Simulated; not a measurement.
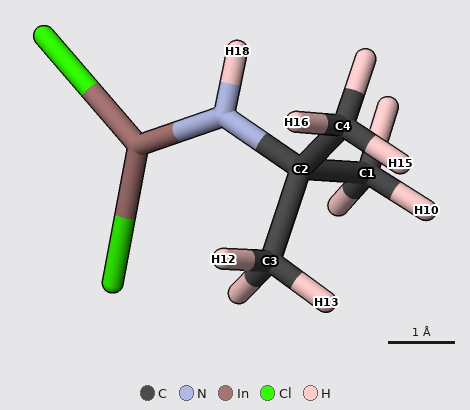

Fig. 1: The starting structure (stick view, seen at a tilt; atoms are numbered from 1 in the order of the input). Sticks mark near contacts. Bond lengths as drawn: Cl–In 2.31 to 2.32 Å, C–C 1.52 to 1.53 Å, C–H 1.09 Å, C–N 1.46 Å, H–N 1.01 Å and In–N 2.00 Å.

## Molecular dynamics, with input and output: C₄H₁₀Cl₂InN (part 1 of 3)

C₄H₁₀Cl₂InN, SMILES CC(C)(C)[NH][In]([Cl])[Cl], computed with RKS PBE/def2-SVP.

The geometry comes from this level: PBE0-D4/def2-TZVP. Figures and captions count atoms from 1; the log counts them from 0 in places.

## Input file
```yaml
crystal:
  periodic: [false, false, false]
  atoms:
    - {symbol: C, position_ang: [0.674993, 1.412978, 0.022709]}
    - {symbol: C, position_ang: [0.126243, 0.045127, 0.428602]}
    - {symbol: C, position_ang: [1.122609, -1.042729, 0.051760]}
    - {symbol: C, position_ang: [-0.119480, 0.017848, 1.935148]}
    - {symbol: N, position_ang: [-1.152836, -0.246718, -0.222177]}
    - {symbol: In, position_ang: [-1.409272, -0.456996, -2.196230]}
    - {symbol: Cl, position_ang: [0.210861, -0.992862, -3.756310]}
    - {symbol: Cl, position_ang: [-3.570436, -0.370525, -3.025246]}
    - {symbol: H, position_ang: [-0.047874, 2.200831, 0.249796]}
    - {symbol: H, position_ang: [1.606605, 1.644220, 0.546169]}
    - {symbol: H, position_ang: [0.882945, 1.437791, -1.052069]}
    - {symbol: H, position_ang: [0.745748, -2.023767, 0.348122]}
    - {symbol: H, position_ang: [2.081880, -0.874949, 0.545732]}
    - {symbol: H, position_ang: [1.309556, -1.055532, -1.026458]}
    - {symbol: H, position_ang: [0.808472, 0.200410, 2.481624]}
    - {symbol: H, position_ang: [-0.518182, -0.951841, 2.238905]}
    - {symbol: H, position_ang: [-0.835852, 0.791875, 2.226501]}
    - {symbol: H, position_ang: [-1.915981, 0.264861, 0.203421]}
basis:
  gaussian: {orbitals: def2-SVP}
hamiltonian: {xc: {name: PBE}}
md: {timestep: 1 fs, n_steps: 30, ensemble: nvt_langevin, temperature: 300, initial_velocities: maxwell_boltzmann, friction: 0.01, seed: 643}
```

Machine: 5 CPU threads, shared host.

Command:
```bash
dft run in.yaml --threads 5 --pin off --events-out ev --progress --plain --max-ram 66560MiB --backend cuda --devices 0, --max-vram 37GiB
```

## What the program printed
```
Functional definition: PBE
  name "PBE"
  cite "Perdew, Burke & Ernzerhof, Phys. Rev. Lett. 77, 3865 (1996) doi:10.1103/PhysRevLett.77.3865"
  parent pbe
  parameter kappa = 0.804
  parameter beta = 0.06672455060314922
  exchange = pbe_x(kappa = kappa, mu = beta*pi^2/3)
  correlation = pbe_c(beta = beta)
2090 factors; their error is unknown
mean field evaluation 1: about -35972.7890 eV, gradient 9.1e1 eV
mean field evaluation 2: about -35862.3562 eV, gradient 2.0e2 eV
mean field evaluation 4: about -35992.4475 eV, gradient 1.8e1 eV
mean field evaluation 8: about -35993.2205 eV, gradient 2.1e-1 eV
mean field evaluation 16: about -35993.1246 eV, gradient 1.5e-3 eV
mean field -35993.12461292 eV, -1322.7229325088 hartree, gradient 1.7e-5 eV, S^2 0.000000; 0 other end points of the search recorded, 0 dependent functions left out
the calculation of the forces begins
reference -35993.12466425 eV, -1322.7229343950 hartree; 48, 48 occupied and 134, 134 virtual orbitals, 2090 factors
md step     0: t =     0.00 fs  T =   283.3 K  F+E_penalty+E_count = -35993.12461292 eV  E_kin = 0.659226 eV  (32 SCF iters)
these checks for a lower state are left out or cut short: starts, cluster_reference, orbital_swaps, neighbouring_geometries, increment
2090 factors; their error is unknown
mean field -35993.13821224 eV, -1322.7234322743 hartree, gradient 7.3e-6 eV, S^2 0.000000; 0 other end points of the search recorded, 0 dependent functions left out
the calculation of the forces begins
reference -35993.13826353 eV, -1322.7234341593 hartree; 48, 48 occupied and 134, 134 virtual orbitals, 2090 factors
md step     1: t =     1.00 fs  T =   291.5 K  F+E_penalty+E_count = -35993.13821224 eV  E_kin = 0.678289 eV  (32 SCF iters)
[... from here on the SCF iterations and repeated set-up lines of each step are left out, up to the last step ...]
md step     2: t =     2.00 fs  T =   256.1 K  F+E_penalty+E_count = -35993.04858582 eV  E_kin = 0.595781 eV  (32 SCF iters)
md step     3: t =     3.00 fs  T =   219.7 K  F+E_penalty+E_count = -35992.91264848 eV  E_kin = 0.511251 eV  (31 SCF iters)
md step     4: t =     4.00 fs  T =   172.0 K  F+E_penalty+E_count = -35992.81758865 eV  E_kin = 0.400120 eV  (31 SCF iters)
md step     5: t =     5.00 fs  T =   169.7 K  F+E_penalty+E_count = -35992.81754016 eV  E_kin = 0.394945 eV  (31 SCF iters)
md step     6: t =     6.00 fs  T =   184.4 K  F+E_penalty+E_count = -35992.88397052 eV  E_kin = 0.429089 eV  (32 SCF iters)
md step     7: t =     7.00 fs  T =   204.3 K  F+E_penalty+E_count = -35992.92896628 eV  E_kin = 0.475270 eV  (32 SCF iters)
md step     8: t =     8.00 fs  T =   203.4 K  F+E_penalty+E_count = -35992.90018082 eV  E_kin = 0.473310 eV  (32 SCF iters)
md step     9: t =     9.00 fs  T =   175.8 K  F+E_penalty+E_count = -35992.85264112 eV  E_kin = 0.408945 eV  (32 SCF iters)
md step    10: t =    10.00 fs  T =   190.0 K  F+E_penalty+E_count = -35992.89123813 eV  E_kin = 0.442115 eV  (32 SCF iters)
md step    11: t =    11.00 fs  T =   220.5 K  F+E_penalty+E_count = -35992.99548120 eV  E_kin = 0.513074 eV  (32 SCF iters)
md step    12: t =    12.00 fs  T =   220.1 K  F+E_penalty+E_count = -35993.04903875 eV  E_kin = 0.512198 eV  (32 SCF iters)
md step    13: t =    13.00 fs  T =   206.8 K  F+E_penalty+E_count = -35992.99683755 eV  E_kin = 0.481092 eV  (32 SCF iters)
md step    14: t =    14.00 fs  T =   143.9 K  F+E_penalty+E_count = -35992.87519452 eV  E_kin = 0.334870 eV  (33 SCF iters)
md step    15: t =    15.00 fs  T =   103.6 K  F+E_penalty+E_count = -35992.78663924 eV  E_kin = 0.241148 eV  (33 SCF iters)
md step    16: t =    16.00 fs  T =   110.5 K  F+E_penalty+E_count = -35992.79748679 eV  E_kin = 0.257098 eV  (32 SCF iters)
md step    17: t =    17.00 fs  T =   148.9 K  F+E_penalty+E_count = -35992.87216328 eV  E_kin = 0.346345 eV  (32 SCF iters)
md step    18: t =    18.00 fs  T =   167.0 K  F+E_penalty+E_count = -35992.92507386 eV  E_kin = 0.388451 eV  (31 SCF iters)
md step    19: t =    19.00 fs  T =   146.3 K  F+E_penalty+E_count = -35992.89925450 eV  E_kin = 0.340341 eV  (31 SCF iters)
md step    20: t =    20.00 fs  T =   129.2 K  F+E_penalty+E_count = -35992.83633879 eV  E_kin = 0.300645 eV  (33 SCF iters)
md step    21: t =    21.00 fs  T =   125.2 K  F+E_penalty+E_count = -35992.82928151 eV  E_kin = 0.291336 eV  (32 SCF iters)
md step    22: t =    22.00 fs  T =   147.9 K  F+E_penalty+E_count = -35992.88665413 eV  E_kin = 0.344035 eV  (33 SCF iters)
md step    23: t =    23.00 fs  T =   173.8 K  F+E_penalty+E_count = -35992.93117982 eV  E_kin = 0.404338 eV  (32 SCF iters)
md step    24: t =    24.00 fs  T =   181.5 K  F+E_penalty+E_count = -35992.91128393 eV  E_kin = 0.422327 eV  (32 SCF iters)
md step    25: t =    25.00 fs  T =   146.6 K  F+E_penalty+E_count = -35992.82518526 eV  E_kin = 0.341161 eV  (32 SCF iters)
md step    26: t =    26.00 fs  T =   110.9 K  F+E_penalty+E_count = -35992.72782739 eV  E_kin = 0.257920 eV  (33 SCF iters)
md step    27: t =    27.00 fs  T =    95.6 K  F+E_penalty+E_count = -35992.69650179 eV  E_kin = 0.222431 eV  (32 SCF iters)
md step    28: t =    28.00 fs  T =   109.5 K  F+E_penalty+E_count = -35992.74411861 eV  E_kin = 0.254719 eV  (33 SCF iters)
md step    29: t =    29.00 fs  T =   139.8 K  F+E_penalty+E_count = -35992.82052515 eV  E_kin = 0.325185 eV  (32 SCF iters)
these checks for a lower state are left out or cut short: starts, cluster_reference, orbital_swaps, neighbouring_geometries, increment
2090 factors; their error is unknown
mean field -35992.84324037 eV, -1322.7125922583 hartree, gradient 8.9e-6 eV, S^2 0.000000; 0 other end points of the search recorded, 0 dependent functions left out
the calculation of the forces begins
reference -35992.84329255 eV, -1322.7125941757 hartree; 48, 48 occupied and 134, 134 virtual orbitals, 2090 factors
2090 factors; their error is unknown
mean field evaluation 256: about -35992.9402 eV, gradient 3.5e-1 eV
mean field -35992.84324037 eV, -1322.7125922583 hartree, gradient 2.4e-5 eV, S^2 0.000000; 1 other end points of the search recorded, 0 dependent functions left out
the calculation of the forces begins
reference -35992.84329255 eV, -1322.7125941756 hartree; 48, 48 occupied and 134, 134 virtual orbitals, 2090 factors
md step    30: t =    30.00 fs  T =   139.9 K  F+E_penalty+E_count = -35992.84324037 eV  E_kin = 0.325409 eV  (33 SCF iters)
```

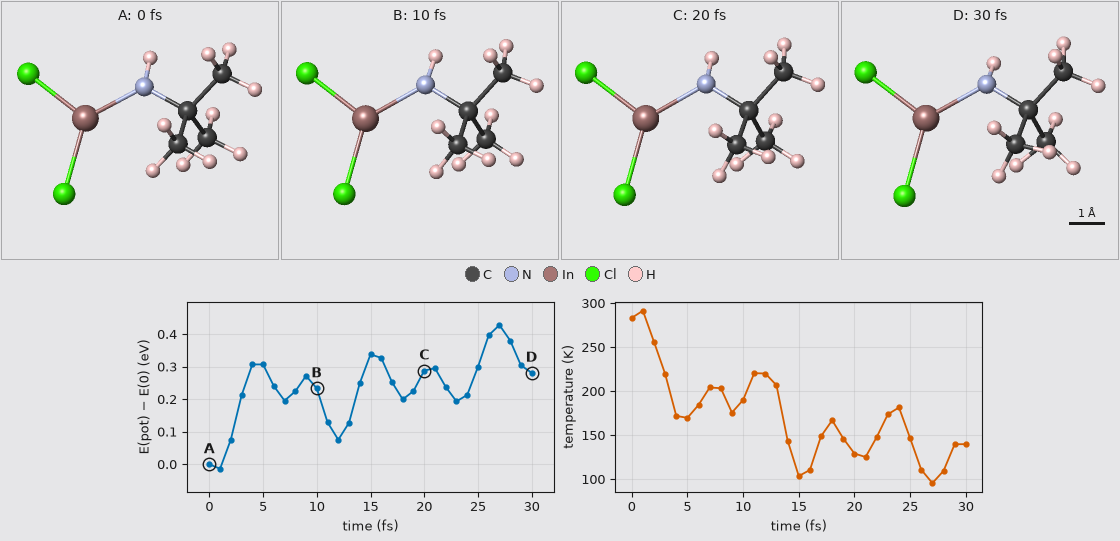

Fig. 2: Frames of the molecular dynamics (ball-and-stick, seen at a tilt) above the curves, on which the letters mark them. The trajectory kept here has 31 frames over 30 fs. The temperature starts at 283 K, ranges from 96 to 292 K and averages 136 K over the second half. The potential energy ends 0.281 eV above its first value. After an unweighted best fit of the last frame on the first, the root-mean-square displacement is 0.21 Å, and H10 has moved furthest (0.38 Å).

```
Total energy: -35992.84329255 eV, -1322.7125941756 hartree
Atom 0 at     0.723782     1.425932    -0.032023 Å, force     0.457215    -1.445642    -0.202262 eV/Å
Atom 1 at     0.105047     0.035044     0.488423 Å, force     1.067357    -0.087484    -0.781642 eV/Å
Atom 2 at     1.108141    -1.079086     0.016992 Å, force    -0.062451     1.959388     0.434971 eV/Å
Atom 3 at    -0.161767    -0.033812     2.030496 Å, force     0.282782     0.424718    -0.770167 eV/Å
Atom 4 at    -1.188813    -0.227869    -0.119550 Å, force    -0.865289     0.338356    -0.387443 eV/Å
Atom 5 at    -1.399310    -0.436313    -2.176046 Å, force    -0.314065     0.001708    -0.144252 eV/Å
Atom 6 at     0.280250    -0.923289    -3.777056 Å, force    -0.011285    -0.023919     0.012791 eV/Å
Atom 7 at    -3.632391    -0.428150    -3.058213 Å, force     0.379891    -0.000207     0.154769 eV/Å
Atom 8 at     0.060869     2.246076     0.273306 Å, force     0.138089     0.503962     0.133214 eV/Å
Atom 9 at     1.821082     1.559178     0.235753 Å, force    -0.953951     0.152455     0.337521 eV/Å
Atom 10 at     0.772629     1.376907    -1.167016 Å, force    -0.333200     0.033166     0.709763 eV/Å
Atom 11 at     0.654996    -2.048854     0.044716 Å, force    -0.561326    -1.182663     0.033919 eV/Å
Atom 12 at     1.905850    -1.032376     0.767942 Å, force     0.652780    -0.283342    -0.095656 eV/Å
Atom 13 at     1.499886    -0.846246    -1.004571 Å, force    -0.054943    -0.222132     0.343291 eV/Å
Atom 14 at     0.700086     0.323330     2.601696 Å, force     0.361877     0.473556     0.212147 eV/Å
Atom 15 at    -0.337053    -1.046472     2.413918 Å, force    -0.257079    -0.468691    -0.302637 eV/Å
Atom 16 at    -1.056471     0.575560     2.253517 Å, force     0.032492     0.142265     0.248495 eV/Å
Atom 17 at    -1.842354     0.547287     0.115894 Å, force     0.041106    -0.315495     0.063178 eV/Å
Dipole moment:     0.305029     0.276543     0.703765 e Å
```

## Trajectory as extended XYZ (Å, eV, eV/Å), 31 frames, from step=0 to step=30
```
18
Properties=species:S:1:pos:R:3:forces:R:3 step=0 time_fs=0.0 energy=-35993.12461 temperature=283.3
C     0.6750    1.4130    0.0227   -0.0459  -0.1177   0.0434
C     0.1262    0.0451    0.4286    0.0069  -0.0259  -0.0608
C     1.1226   -1.0427    0.0518   -0.0477   0.0965   0.0495
C    -0.1195    0.0178    1.9351    0.0139  -0.0058  -0.1417
N    -1.1528   -0.2467   -0.2222    0.2201  -0.3158   0.3242
In   -1.4093   -0.4570   -2.1962   -0.0110   0.0972  -0.0418
Cl    0.2109   -0.9929   -3.7563    0.5259  -0.1860  -0.4961
Cl   -3.5704   -0.3705   -3.0252   -0.6443   0.0155  -0.2431
H    -0.0479    2.2008    0.2498   -0.3467   0.4157   0.1041
H     1.6066    1.6442    0.5462    0.4703   0.1519   0.2551
H     0.8829    1.4378   -1.0521    0.0954   0.0251  -0.5214
H     0.7457   -2.0238    0.3481   -0.1730  -0.5043   0.1399
H     2.0819   -0.8749    0.5457    0.4974   0.0589   0.2380
H     1.3096   -1.0555   -1.0265    0.0830  -0.0242  -0.5351
H     0.8085    0.2004    2.4816    0.4476   0.0915   0.2921
H    -0.5182   -0.9518    2.2389   -0.2081  -0.4826   0.1765
H    -0.8359    0.7919    2.2265   -0.3547   0.3803   0.1736
H    -1.9160    0.2649    0.2034   -0.5291   0.3298   0.2438
18
Properties=species:S:1:pos:R:3:forces:R:3 step=1 time_fs=1.0 energy=-35993.13821 temperature=291.5
C     0.6748    1.4089    0.0228   -0.2572   0.0500  -0.1137
C     0.1268    0.0487    0.4282    0.0709  -0.3662   0.0349
C     1.1290   -1.0451    0.0521   -0.1620  -0.3985  -0.0577
C    -0.1233    0.0162    1.9351    0.4107  -0.2414   0.5377
N    -1.1577   -0.2406   -0.2185   -0.0268  -0.0810   0.5308
In   -1.4077   -0.4572   -2.1962   -0.1230   0.1423   0.0519
Cl    0.2104   -0.9873   -3.7564    0.5522  -0.1939  -0.5167
Cl   -3.5728   -0.3746   -3.0267   -0.5885   0.0095  -0.2238
H    -0.0699    2.1860    0.2461   -0.0562   0.3660   0.1195
H     1.6225    1.6250    0.5147    0.4884   0.2840   0.4421
H     0.8803    1.4369   -1.0524    0.0139  -0.0110  -0.5662
H     0.7087   -2.0446    0.3336    0.2681   0.2784  -0.0718
H     2.0957   -0.8811    0.5733   -0.0375  -0.1089  -0.1217
H     1.3011   -1.0383   -1.0482    0.1323  -0.0744   0.1122
H     0.8191    0.2080    2.5081   -0.2605  -0.0209  -0.1846
H    -0.5136   -0.9742    2.2539   -0.0161   0.0992  -0.0560
H    -0.8494    0.7905    2.2260   -0.2234   0.2091   0.1384
H    -1.9189    0.2770    0.2308   -0.1853   0.0578  -0.0552
18
Properties=species:S:1:pos:R:3:forces:R:3 step=2 time_fs=2.0 energy=-35993.04859 temperature=256.1
C     0.6744    1.4052    0.0229   -0.2937   0.3305  -0.2737
C     0.1273    0.0511    0.4278    0.1090  -0.6308   0.1492
C     1.1354   -1.0473    0.0526   -0.3334  -0.8034  -0.1653
C    -0.1263    0.0141    1.9355    0.6134  -0.3683   1.1416
N    -1.1632   -0.2346   -0.2140   -0.2204   0.1160   0.7123
In   -1.4061   -0.4574   -2.1962   -0.2304   0.1857   0.1487
Cl    0.2103   -0.9820   -3.7563    0.5761  -0.2007  -0.5349
Cl   -3.5751   -0.3782   -3.0285   -0.5321   0.0042  -0.2043
H    -0.0919    2.1772    0.2398    0.2910   0.2305   0.1213
H     1.6425    1.6095    0.4883    0.2883   0.3529   0.4971
H     0.8790    1.4365   -1.0569   -0.0813  -0.0538  -0.4602
H     0.6719   -2.0649    0.3178    0.6950   0.9382  -0.2176
H     2.1100   -0.8888    0.5997   -0.5092  -0.2410  -0.4534
H     1.2931   -1.0196   -1.0677    0.1999  -0.1457   0.6521
H     0.8281    0.2125    2.5345   -0.8023  -0.0931  -0.5802
H    -0.5085   -0.9945    2.2703    0.1272   0.5742  -0.2734
H    -0.8666    0.7886    2.2269   -0.0140  -0.0103   0.0776
H    -1.9220    0.2894    0.2574    0.1170  -0.1850  -0.3371
18
Properties=species:S:1:pos:R:3:forces:R:3 step=3 time_fs=3.0 energy=-35992.91265 temperature=219.7
C     0.6741    1.4016    0.0228   -0.1972   0.6334  -0.4171
C     0.1281    0.0526    0.4280    0.1230  -0.8441   0.2539
C     1.1422   -1.0496    0.0533   -0.5617  -0.9908  -0.2657
C    -0.1292    0.0117    1.9369    0.6463  -0.3812   1.5413
N    -1.1686   -0.2288   -0.2090   -0.2901   0.2269   0.8166
In   -1.4043   -0.4574   -2.1963   -0.3352   0.2279   0.2480
Cl    0.2109   -0.9766   -3.7561    0.5985  -0.2074  -0.5511
Cl   -3.5775   -0.3816   -3.0304   -0.4731  -0.0009  -0.1838
H    -0.1124    2.1725    0.2319    0.6433   0.0632   0.1211
H     1.6648    1.5948    0.4679   -0.0556   0.3885   0.4546
H     0.8767    1.4342   -1.0645   -0.1633  -0.0897  -0.2685
H     0.6419   -2.0781    0.2999    1.0057   1.3234  -0.2667
H     2.1202   -0.8980    0.6233   -0.8144  -0.3223  -0.6986
H     1.2872   -1.0020   -1.0813    0.2830  -0.2152   1.0089
H     0.8311    0.2144    2.5561   -1.1101  -0.1144  -0.8306
H    -0.5030   -1.0100    2.2848    0.1981   0.8767  -0.4362
H    -0.8850    0.7869    2.2267    0.2109  -0.2282   0.0208
H    -1.9218    0.3014    0.2814    0.2919  -0.3458  -0.5472
18
Properties=species:S:1:pos:R:3:forces:R:3 step=4 time_fs=4.0 energy=-35992.81759 temperature=172.0
C     0.6736    1.3985    0.0218    0.0322   0.9004  -0.4466
C     0.1290    0.0540    0.4290    0.1288  -1.0427   0.3376
C     1.1481   -1.0530    0.0543   -0.8236  -0.9311  -0.3918
C    -0.1322    0.0092    1.9395    0.5599  -0.2709   1.6565
N    -1.1738   -0.2231   -0.2037   -0.2151   0.2439   0.8332
In   -1.4023   -0.4572   -2.1963   -0.4324   0.2684   0.3461
Cl    0.2119   -0.9715   -3.7561    0.6168  -0.2129  -0.5625
Cl   -3.5796   -0.3846   -3.0322   -0.4155  -0.0056  -0.1640
H    -0.1292    2.1692    0.2279    0.9359  -0.0754   0.1082
H     1.6882    1.5833    0.4531   -0.4989   0.3869   0.3375
H     0.8721    1.4306   -1.0725   -0.2191  -0.1076  -0.0989
H     0.6223   -2.0811    0.2775    1.1485   1.4061  -0.2153
H     2.1228   -0.9091    0.6398   -0.9001  -0.3554  -0.8017
H     1.2848   -0.9872   -1.0868    0.3625  -0.2620   1.1661
H     0.8225    0.2151    2.5721   -1.1392  -0.0840  -0.9128
H    -0.4958   -1.0165    2.2944    0.1749   0.9263  -0.5075
H    -0.9024    0.7830    2.2262    0.3754  -0.3785  -0.0174
H    -1.9170    0.3109    0.3031    0.3091  -0.4057  -0.6668
```

Cost: the run behind this (18 atoms in its input) took 82 s of wall time on one NVIDIA H100 GPU, with 5 threads of AMD EPYC 7R13. The machine and GPU were shared with other jobs. The program was a development build.
